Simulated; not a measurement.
**NbPO5 (P4/nmm): the host for defect calculations**

Aim: the runs on the perfect crystal NbPO5 (P4/nmm) that a defect calculation needs first.

Method: plane-wave PAW DFT, PBEsol; relaxation of the defect-free supercell from random displacements, a test of the host's stability.

## 1. Starting point

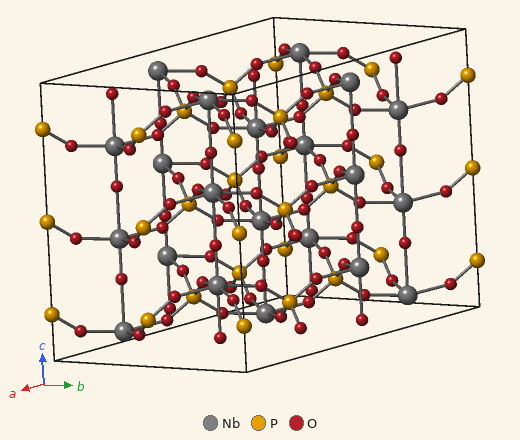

Start, viewed slightly off an axis; niobium grey, phosphorus orange, oxygen red. Some periodic images of atoms are drawn too.

The cell holds 126 atoms: 18 Nb, 18 P and 90 O. Its edges and angles: a = 14.419 Å, b = 9.119 Å, c = 12.219 Å, α = 90.0°, β = 90.0°, γ = 108.4°.

## 2. Defect free supercell relaxed from displaced atoms

The input displaces the atoms at random before the relaxation, so that it can leave a symmetric saddle if there is one.

File pristine.rattled/input.yaml:

```yaml
crystal:
  lattice:
    - [12.8966875607, 6.4483437803, 0.0]
    - [-6.4483437803, 6.4483437803, 0.0]
    - [0.0, 0.0, 12.2191164581]
  atoms:
    - { symbol: Nb, position: [0.1666666667, 0.8333333333, 0.0738046742] }
    - { symbol: Nb, position: [0.5, 0.5, 0.0738046742] }
    - { symbol: Nb, position: [0.8333333333, 0.1666666667, 0.0738046742] }
    - { symbol: Nb, position: [0.1666666667, 0.3333333333, 0.2595286591] }
    - { symbol: Nb, position: [0.5, 0.0, 0.2595286591] }
    - { symbol: Nb, position: [0.8333333333, 0.6666666667, 0.2595286591] }
    - { symbol: P, position: [0.0, 0.0, 0.1666666667] }
    - { symbol: P, position: [0.3333333333, 0.6666666667, 0.1666666667] }
    - { symbol: P, position: [0.6666666667, 0.3333333333, 0.1666666667] }
    - { symbol: P, position: [0.0, 0.5, 0.1666666667] }
    - { symbol: P, position: [0.3333333333, 0.1666666667, 0.1666666667] }
    - { symbol: P, position: [0.6666666667, 0.8333333333, 0.1666666667] }
    - { symbol: O, position: [0.2683054477, 0.5366108955, 0.2387682308] }
    - { symbol: O, position: [0.6016387811, 0.2032775621, 0.2387682308] }
    - { symbol: O, position: [0.9349721144, 0.8699442288, 0.2387682308] }
    - { symbol: O, position: [0.0650278856, 0.1300557712, 0.2387682308] }
    - { symbol: O, position: [0.3983612189, 0.7967224379, 0.2387682308] }
    - { symbol: O, position: [0.7316945523, 0.4633891045, 0.2387682308] }
    - { symbol: O, position: [0.1666666667, 0.3333333333, 0.070966233] }
    - { symbol: O, position: [0.5, 0.0, 0.070966233] }
    - { symbol: O, position: [0.8333333333, 0.6666666667, 0.070966233] }
    - { symbol: O, position: [0.1666666667, 0.8333333333, 0.2623671004] }
    - { symbol: O, position: [0.5, 0.5, 0.2623671004] }
    - { symbol: O, position: [0.8333333333, 0.1666666667, 0.2623671004] }
    - { symbol: O, position: [0.0650278856, 0.4349721144, 0.2387682308] }
    - { symbol: O, position: [0.3983612189, 0.1016387811, 0.2387682308] }
    - { symbol: O, position: [0.7316945523, 0.7683054477, 0.2387682308] }
    - { symbol: O, position: [0.2683054477, 0.2316945523, 0.2387682308] }
    - { symbol: O, position: [0.6016387811, 0.8983612189, 0.2387682308] }
    - { symbol: O, position: [0.9349721144, 0.5650278856, 0.2387682308] }
[... 90 atom lines left out ...]
    - { symbol: O, position: [0.0650278856, 0.6300557712, 0.7612317692] }
    - { symbol: O, position: [0.3983612189, 0.2967224379, 0.7612317692] }
    - { symbol: O, position: [0.7316945523, 0.9633891045, 0.7612317692] }
    - { symbol: O, position: [0.2683054477, 0.7316945523, 0.7612317692] }
    - { symbol: O, position: [0.6016387811, 0.3983612189, 0.7612317692] }
    - { symbol: O, position: [0.9349721144, 0.0650278856, 0.7612317692] }
basis:
  ecutwfc: 420
  xc_grid: 2
hamiltonian:
  xc: pbesol
kpoints:
  mp_grid: { grid: [1, 1, 1] }
scf:
  occupations: { method: fermi_dirac, width: 0.01 }
  max_iter: 80
output:
  forces: true
relax:
  f_tol: 0.01
  max_steps: 120
  random_displacement: { amplitude: 0.08, seed: 57 }
checkpoint:
  write: "../pristine.rattled.run"
  compress: false
  write_wavefunctions: false
  write_every: 100000
```

Started as:

```bash
$ dft run input.yaml --threads 4 --pin off --max-ram 7536MiB --backend cpu --events-out ev --progress --plain --runs-dir out
```

Numbers of over 12 decimals in the logs are rounded to 6 here.

What it wrote:

```text
[... repeated set-up lines and file paths are left out, and long positions are rounded to six places ...]
Engine: dft, aarch64-unknown-linux-gnu
Pseudopotentials: kind: paw
Pseudopotential: Nb, paw, valence charge 13, recommended cutoff 420 eV (normal), Nb.paw
Pseudopotential: P, paw, valence charge 5, recommended cutoff 420 eV (normal), P.paw
Pseudopotential: O, paw, valence charge 6, recommended cutoff 420 eV (normal), O.paw
Functional definition: PBEsol
  exchange = pbesol_x
  correlation = pbesol_c
Crystal: 126 atoms, lattice volume = 1524.254 Å³
Basis set: ecut = 420 eV, 29799 PW (Γ), exchange–correlation on 200×128×180 points (8 copies of the dense FFT grid, shifted against one another)
Bands: 558, of which v1, the nominal top of the filled ones, is band 432 counted from 1 (431 counted from 0)
Symmetry: 1 space group operations
k-points: 1
Non-local potential: Nb, projectors of the file, l = 0: 3, l = 1: 2, l = 2: 2, l = 3: 1
Non-local potential: P, projectors of the file, l = 0: 2, l = 1: 2, l = 2: 2
Non-local potential: O, projectors of the file, l = 0: 2, l = 1: 2, l = 2: 1
PAW form: soft (Blöchl's): semilocal exchange-correlation on the pseudo side does not see the compensation charge
PAW frozen core: Nb, regenerated for the run's functional, and the local potential with it (the file was generated under x = pbe(κ = 0.804, μ = 0.219515), c = pbe(β = 0.066725))
PAW frozen core: P, regenerated for the run's functional, and the local potential with it (the file was generated under x = pbe(κ = 0.804, μ = 0.219515), c = pbe(β = 0.066725))
PAW frozen core: O, regenerated for the run's functional, and the local potential with it (the file was generated under x = pbe(κ = 0.804, μ = 0.219515), c = pbe(β = 0.066725))
PAW one-centre angular grid: Nb, 590 points (default); XC on 64 Gauss nodes
PAW one-centre angular grid: P, 110 points (default); XC on 64 Gauss nodes
PAW one-centre angular grid: O, 110 points (default); XC on 64 Gauss nodes
Initial density: superposition of atomic densities (neutral atoms: chi_scale 0, normalization atom), corrected by the library's trained network
Initial wavefunctions: pseudopotential atomic-orbital guess
Functional: x = pbesol(κ = 0.804, μ = 0.123457), c = pbesol(β = 0.046)
SCF iter   1: F=—  HF=-144792.274906 eV  |F-HF|=—  |Δ(HF+E_count)|=         —  Δρ=1.47e-2  dr2=2.73e0  ethr=1.77e-3  ⟨swp⟩=6.0  Hψ=2483  notcnv=0  defer=65
preconditioner: auto → Resta (q_TF=auto, 2.482 Å⁻¹)  ε∞=4.7  [insulator: Δε(μ)=2.476 eV  Ē_g=13.352 eV  σ=0.010 eV  W_gap=1.00  n_scr=396 (ndim 8)  ℏωp=25.5 eV  f_vac=0.074  D(μ)=0.00/eV (n_scr^D=0)  ε∞_Penn≈4.7]
SCF iter   2: F=—  HF=-144791.697817 eV  |F-HF|=—  |Δ(HF+E_count)|=   5.77e-1  Δρ=4.75e-3  dr2=3.77e-1  ethr=3.17e-4  ⟨swp⟩=2.0  Hψ=929  notcnv=0  defer=121
SCF iter   3: F=—  HF=-144791.638514 eV  |F-HF|=—  |Δ(HF+E_count)|=   5.93e-2  Δρ=1.80e-3  dr2=4.53e-2  ethr=4.36e-5  ⟨swp⟩=3.0  Hψ=806  notcnv=0  defer=121
SCF iter   4: F=—  HF=-144791.634804 eV  |F-HF|=—  |Δ(HF+E_count)|=   3.71e-3  Δρ=8.83e-4  dr2=1.33e-2  ethr=5.24e-6  ⟨swp⟩=4.0  Hψ=1021  notcnv=0  defer=121
SCF iter   5: F=—  HF=-144791.634112 eV  |F-HF|=—  |Δ(HF+E_count)|=   6.92e-4  Δρ=3.62e-4  dr2=2.05e-3  ethr=1.54e-6  ⟨swp⟩=2.0  Hψ=720  notcnv=0  defer=121
SCF iter   6: F=—  HF=-144791.635990 eV  |F-HF|=—  |Δ(HF+E_count)|=   1.88e-3  Δρ=1.89e-4  dr2=5.90e-4  ethr=2.38e-7  ⟨swp⟩=2.0  Hψ=844  notcnv=0  defer=121
SCF iter   7: F=—  HF=-144791.636053 eV  |F-HF|=—  |Δ(HF+E_count)|=   6.27e-5  Δρ=6.29e-5  dr2=6.42e-5  ethr=6.83e-8  ⟨swp⟩=3.0  Hψ=755  notcnv=0  defer=121
SCF iter   8: F=—  HF=-144791.636082 eV  |F-HF|=—  |Δ(HF+E_count)|=   2.88e-5  Δρ=4.24e-5  dr2=2.89e-5  ethr=7.43e-9  ⟨swp⟩=3.0  Hψ=810  notcnv=0  defer=121
SCF iter   9: F=—  HF=-144791.636090 eV  |F-HF|=—  |Δ(HF+E_count)|=   8.60e-6  Δρ=1.62e-5  dr2=4.11e-6  ethr=3.34e-9  ⟨swp⟩=2.0  Hψ=726  notcnv=0  defer=121
SCF iter  10: F=-144791.636091 eV  HF=-144791.636091 eV  |F-HF|=8.46e-8  |Δ(HF+E_count)|=   1.24e-6  Δρ=7.89e-6  dr2=1.03e-6  ethr=2.89e-10  ⟨swp⟩=5.0  Hψ=1617  notcnv=0
SCF 1 converged in 10 iterations: F = -144791.636091 eV  dr2 = 1.03e-6
  greatest PAW one-centre occupation: 0.998 electrons in one spin orbital (limit 2), on the Nb atom at site 2 (counted from 0), in its partial waves of l = 0
relax step   1: F+E_penalty+E_count = -144791.63609132 eV  Δ(F+E_penalty+E_count) = +0.000e0 eV  max|allowed force component| = 8.927e0 eV/Å  Δτ_max = 0.0000 Å  (10 SCF iters, dr2 threshold 2.50e-6 eV, accepted)
[... the SCF cycles and remarks between the steps are left out from here to the last step ...]
relax step   2: F+E_penalty+E_count = -144800.03668122 eV  Δ(F+E_penalty+E_count) = -8.401e0 eV  max|allowed force component| = 4.290e0 eV/Å  Δτ_max = 0.1568 Å  (8 SCF iters, dr2 threshold 1.00e-4 eV, accepted)
relax step   3: F+E_penalty+E_count = -144803.20887391 eV  Δ(F+E_penalty+E_count) = -3.172e0 eV  max|allowed force component| = 1.504e-1 eV/Å  Δτ_max = 0.1122 Å  (8 SCF iters, dr2 threshold 1.00e-4 eV, accepted)
relax step   4: F+E_penalty+E_count = -144803.27869527 eV  Δ(F+E_penalty+E_count) = -6.982e-2 eV  max|allowed force component| = 1.493e-2 eV/Å  Δτ_max = 0.0582 Å  (8 SCF iters, dr2 threshold 1.41e-6 eV, accepted)
SCF iter   1: F=—  HF=-144803.278809 eV  |F-HF|=—  |Δ(HF+E_count)|=         —  Δρ=7.05e-4  dr2=3.07e-3  ethr=3.92e-6  ⟨swp⟩=4.0  Hψ=1113  notcnv=0  defer=107
SCF iter   2: F=—  HF=-144803.278341 eV  |F-HF|=—  |Δ(HF+E_count)|=   4.68e-4  Δρ=3.84e-4  dr2=9.62e-4  ethr=3.55e-7  ⟨swp⟩=2.0  Hψ=714  notcnv=0  defer=107
SCF iter   3: F=—  HF=-144803.278305 eV  |F-HF|=—  |Δ(HF+E_count)|=   3.59e-5  Δρ=2.10e-4  dr2=6.88e-4  ethr=1.11e-7  ⟨swp⟩=2.0  Hψ=796  notcnv=0  defer=107
SCF iter   4: F=—  HF=-144803.278204 eV  |F-HF|=—  |Δ(HF+E_count)|=   1.01e-4  Δρ=3.80e-5  dr2=1.88e-5  ethr=7.97e-8  ⟨swp⟩=2.0  Hψ=756  notcnv=0  defer=107
SCF iter   5: F=—  HF=-144803.279554 eV  |F-HF|=—  |Δ(HF+E_count)|=   1.35e-3  Δρ=1.84e-5  dr2=3.43e-6  ethr=2.17e-9  ⟨swp⟩=3.0  Hψ=924  notcnv=0  defer=107
SCF iter   6: F=—  HF=-144803.279556 eV  |F-HF|=—  |Δ(HF+E_count)|=   1.39e-6  Δρ=6.74e-6  dr2=7.78e-7  ethr=3.97e-10  ⟨swp⟩=3.0  Hψ=737  notcnv=0  defer=107
SCF iter   7: F=—  HF=-144803.279556 eV  |F-HF|=—  |Δ(HF+E_count)|=   1.71e-7  Δρ=3.92e-6  dr2=2.59e-7  ethr=9.01e-11  ⟨swp⟩=3.0  Hψ=751  notcnv=0  defer=107
SCF iter   8: F=-144803.279556 eV  HF=-144803.279556 eV  |F-HF|=1.22e-8  |Δ(HF+E_count)|=   6.61e-9  Δρ=1.06e-6  dr2=2.04e-8  ethr=1.16e-11  ⟨swp⟩=4.0  Hψ=1409  notcnv=0
SCF 5 converged in 8 iterations: F = -144803.279556 eV  dr2 = 2.04e-8
[...]
atom  15  O      0.00031564     0.00021851    -0.00003521
  atom  16  O     -0.00051249     0.00030555     0.00008115
  atom  17  O      0.00005316    -0.00021114    -0.00042703
  atom  18  O     -0.00080044    -0.00054374     0.00002815
  atom  19  O     -0.00060892    -0.00044745    -0.00017171
  atom  20  O      0.00050155    -0.00014603    -0.00076327
  atom  21  O     -0.00028874    -0.00021213    -0.00010689
  atom  22  O      0.00027788    -0.00030441    -0.00112552
  atom  23  O      0.00010278    -0.00089898    -0.00031060
  atom  24  O     -0.00007414     0.00044028    -0.00003992
  atom  25  O      0.00185385    -0.00000979     0.00142624
  atom  26  O     -0.00046428     0.00052179    -0.00037430
  atom  27  O     -0.00131286     0.00136288    -0.00127706
  atom  28  O      0.00035458     0.00038043    -0.00011425
  atom  29  O     -0.00221286    -0.00016389     0.00066822
  atom  30  O      0.00020385     0.00018176     0.00065753
  atom  31  O      0.00165290     0.00059058    -0.00089706
  atom  32  O     -0.00133956     0.00018088     0.00041271
  atom  33  O     -0.00162294     0.00029915     0.00066500
  atom  34  O     -0.00007074     0.00003012    -0.00028757
  atom  35  O     -0.00009039     0.00003524    -0.00033591
  atom  36  O     -0.00023378     0.00018036     0.00014943
  atom  37  O     -0.00020403    -0.00018861    -0.00043433
  atom  38  O      0.00035318    -0.00001597    -0.00013581
  atom  39  O     -0.00135999     0.00032425    -0.00048967
  atom  40  O      0.00065915     0.00013450     0.00002784
[...]
atom 115  O      0.00171764    -0.00049728    -0.00068059
  atom 116  O     -0.00020121     0.00023010     0.00037666
  atom 117  O     -0.00039755    -0.00003036     0.00000245
  atom 118  O     -0.00042013    -0.00075374     0.00001465
  atom 119  O      0.00015464    -0.00080129    -0.00059960
  atom 120  O     -0.00029056     0.00138271    -0.00067278
  atom 121  O      0.00002256     0.00070565    -0.00091770
  atom 122  O     -0.00034285    -0.00065032     0.00032697
  atom 123  O      0.00056603    -0.00022056    -0.00007863
  atom 124  O      0.00027963     0.00086556    -0.00002576
  atom 125  O      0.00017047    -0.00031765    -0.00033386
  atom 126  O      0.00067912    -0.00037404     0.00021146
  max |Σ_I F_I| component: 8.63e-6 eV/Å
--- Relaxed structure (5 steps of the walk, 5 accepted, 0 SCFs on fresh bases) ---
  F+E_penalty+E_count = -144803.27955580 eV   max|allowed force component| = 2.980e-3 eV/Å
  atoms:
    - { symbol: Nb, position: [0.166358, 0.833029, 0.073991] }
    - { symbol: Nb, position: [0.499674, 0.499678, 0.073999] }
    - { symbol: Nb, position: [0.833015, 0.166305, 0.074009] }
    - { symbol: Nb, position: [0.166344, 0.333005, 0.259866] }
    - { symbol: Nb, position: [0.499682, -0.000321, 0.259862] }
    - { symbol: Nb, position: [0.833014, 0.666303, 0.259868] }
    - { symbol: P, position: [-0.000320, -0.000351, 0.166976] }
    - { symbol: P, position: [0.333019, 0.666365, 0.166920] }
    - { symbol: P, position: [0.666350, 0.332954, 0.166906] }
    - { symbol: P, position: [-0.000313, 0.499665, 0.166877] }
    - { symbol: P, position: [0.333008, 0.166357, 0.166957] }
    - { symbol: P, position: [0.666349, 0.832932, 0.166955] }
    - { symbol: O, position: [0.267479, 0.536833, 0.239011] }
    - { symbol: O, position: [0.600835, 0.203492, 0.239070] }
    - { symbol: O, position: [0.934121, 0.870185, 0.239110] }
    - { symbol: O, position: [0.065247, 0.129150, 0.239077] }
    - { symbol: O, position: [0.398534, 0.795862, 0.239063] }
    - { symbol: O, position: [0.731938, 0.462446, 0.238992] }
    - { symbol: O, position: [0.166383, 0.333027, 0.071047] }
    - { symbol: O, position: [0.499652, -0.000264, 0.071054] }
    - { symbol: O, position: [0.833023, 0.666480, 0.071068] }
    - { symbol: O, position: [0.166342, 0.833089, 0.262817] }
    - { symbol: O, position: [0.499705, 0.499788, 0.262819] }
    - { symbol: O, position: [0.832983, 0.166457, 0.262813] }
    - { symbol: O, position: [0.064146, 0.433569, 0.239013] }
    - { symbol: O, position: [0.397504, 0.100295, 0.239066] }
    - { symbol: O, position: [0.730764, 0.766790, 0.239133] }
    - { symbol: O, position: [0.268528, 0.232407, 0.239098] }
    - { symbol: O, position: [0.601847, 0.899032, 0.239022] }
    - { symbol: O, position: [0.935216, 0.565773, 0.238987] }
    - { symbol: O, position: [0.064130, 0.933542, 0.094837] }
    - { symbol: O, position: [0.397524, 0.600339, 0.094795] }
    - { symbol: O, position: [0.730786, 0.266832, 0.094746] }
    - { symbol: O, position: [0.267473, 0.036866, 0.094826] }
    - { symbol: O, position: [0.600841, 0.703472, 0.094782] }
    - { symbol: O, position: [0.934139, 0.370172, 0.094758] }
    - { symbol: O, position: [0.065252, 0.629171, 0.094781] }
    - { symbol: O, position: [0.398522, 0.295883, 0.094835] }
    - { symbol: O, position: [0.731950, 0.962426, 0.094879] }
    - { symbol: O, position: [0.268542, 0.732449, 0.094795] }
    - { symbol: O, position: [0.601840, 0.399033, 0.094832] }
    - { symbol: O, position: [0.935222, 0.065771, 0.094858] }
    - { symbol: Nb, position: [0.166335, 0.833117, 0.407335] }
    - { symbol: Nb, position: [0.499689, 0.499792, 0.407340] }
    - { symbol: Nb, position: [0.832996, 0.166471, 0.407334] }
    - { symbol: Nb, position: [0.166336, 0.333114, 0.593183] }
    - { symbol: Nb, position: [0.499664, -0.000237, 0.593200] }
    - { symbol: Nb, position: [0.833010, 0.666441, 0.593204] }
    - { symbol: P, position: [-0.000332, -0.000175, 0.500241] }
    - { symbol: P, position: [0.333003, 0.666416, 0.500241] }
    - { symbol: P, position: [0.666335, 0.333135, 0.500315] }
    - { symbol: P, position: [-0.000336, 0.499800, 0.500260] }
    - { symbol: P, position: [0.333010, 0.166431, 0.500263] }
    - { symbol: P, position: [0.666344, 0.833141, 0.500278] }
    - { symbol: O, position: [0.267471, 0.536933, 0.572380] }
    - { symbol: O, position: [0.600757, 0.203646, 0.572409] }
    - { symbol: O, position: [0.934108, 0.870285, 0.572315] }
    - { symbol: O, position: [0.065175, 0.129309, 0.572397] }
    - { symbol: O, position: [0.398569, 0.795910, 0.572349] }
    - { symbol: O, position: [0.731869, 0.462598, 0.572468] }
    - { symbol: O, position: [0.166346, 0.333092, 0.404388] }
    - { symbol: O, position: [0.499697, -0.000280, 0.404382] }
    - { symbol: O, position: [0.833011, 0.666232, 0.404391] }
    - { symbol: O, position: [0.166329, 0.833059, 0.596133] }
[...]
- { symbol: Nb, position: [0.166338, 0.833078, 0.740657] }
    - { symbol: Nb, position: [0.499686, 0.499756, 0.740665] }
    - { symbol: Nb, position: [0.833015, 0.166427, 0.740675] }
    - { symbol: Nb, position: [0.166357, 0.333087, 0.926526] }
    - { symbol: Nb, position: [0.499663, -0.000249, 0.926530] }
    - { symbol: Nb, position: [0.833018, 0.666457, 0.926549] }
    - { symbol: P, position: [-0.000317, -0.000228, 0.833584] }
    - { symbol: P, position: [0.333007, 0.666397, 0.833577] }
    - { symbol: P, position: [0.666347, 0.333129, 0.833636] }
    - { symbol: P, position: [-0.000316, 0.499763, 0.833644] }
    - { symbol: P, position: [0.333015, 0.166391, 0.833564] }
    - { symbol: P, position: [0.666342, 0.833129, 0.833601] }
[...]
- { symbol: O, position: [0.064218, 0.933807, 0.761463] }
    - { symbol: O, position: [0.397509, 0.600374, 0.761448] }
    - { symbol: O, position: [0.730887, 0.267131, 0.761543] }
    - { symbol: O, position: [0.267537, 0.036849, 0.761430] }
    - { symbol: O, position: [0.600818, 0.703583, 0.761506] }
    - { symbol: O, position: [0.934194, 0.370185, 0.761541] }
    - { symbol: O, position: [0.065159, 0.629308, 0.761508] }
    - { symbol: O, position: [0.398543, 0.295926, 0.761460] }
    - { symbol: O, position: [0.731820, 0.962654, 0.761452] }
    - { symbol: O, position: [0.268467, 0.732366, 0.761466] }
    - { symbol: O, position: [0.601860, 0.399156, 0.761484] }
    - { symbol: O, position: [0.935150, 0.065728, 0.761450] }
[key lines of the parts left out:]
SCF converged after 8 iterations
Free energy (F): -144803.279556 eV
Fermi energy:    7.273276 eV
```

It took 4.4 min on 4 threads of Arm Neoverse N1, shared host; peak memory 2.4 GiB; 15 min of CPU time.

The steps of the relaxation:

```csv
step,energy less that of the first step (eV),largest force component (eV/Å)
1,0.0000,8.9268
2,-8.4006,4.2897
3,-11.5728,0.1504
4,-11.6426,0.0149
5,-11.6435,0.0030
```

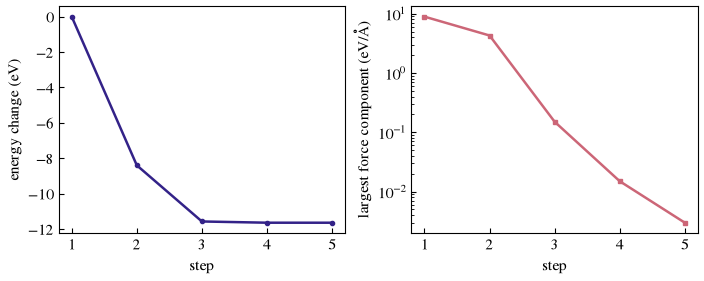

Energy and largest force along the relaxation.

The atoms that moved most (Å, from the sites as typed, ahead of the random displacement, the mean shift of all atoms taken out):

```csv
atom,dx,dy,dz,length
O27,0.000,-0.012,0.001,0.012
O39,0.012,-0.001,0.001,0.012
O18,0.012,-0.001,-0.001,0.012
O33,0.000,-0.012,-0.001,0.012
O71,0.000,0.011,0.001,0.011
O83,0.000,0.011,0.000,0.011
O77,-0.011,0.001,0.000,0.011
O56,-0.011,0.000,0.001,0.011
```

The relaxation ends 92 meV an atom lower than the displaced start, with a largest force component of 0.0030 eV/Å.

## 3. What came out

| Quantity | Value |
| --- | --- |
| symmetric supercell less the displaced and relaxed one | 0.000 eV |

**Reading.** The energy fell by 11.643 eV from the randomly displaced start; against the sites as typed, O27 ends farthest off, by 0.01 Å, once the mean shift is taken out. The displaced cell ends within 0.01 eV of the symmetric one, so no lower structure shows in this supercell. All at zero temperature.

[Logs are printed without paths, hosts, clocks, repeated set-up lines and the standing remarks that a program may print on its own settings, such as how far it seeks lower states.]

[Hosts, paths, dates, database ids (printed as entryN), source tags and the programs' standing remarks are cut or masked in the printed files.]

[Runs of the host that timed out are not shown.]

[For some hosts the program warned that the k-mesh of the response run may be too coarse for force constants and the static dielectric constant; such warnings are not always shown.]
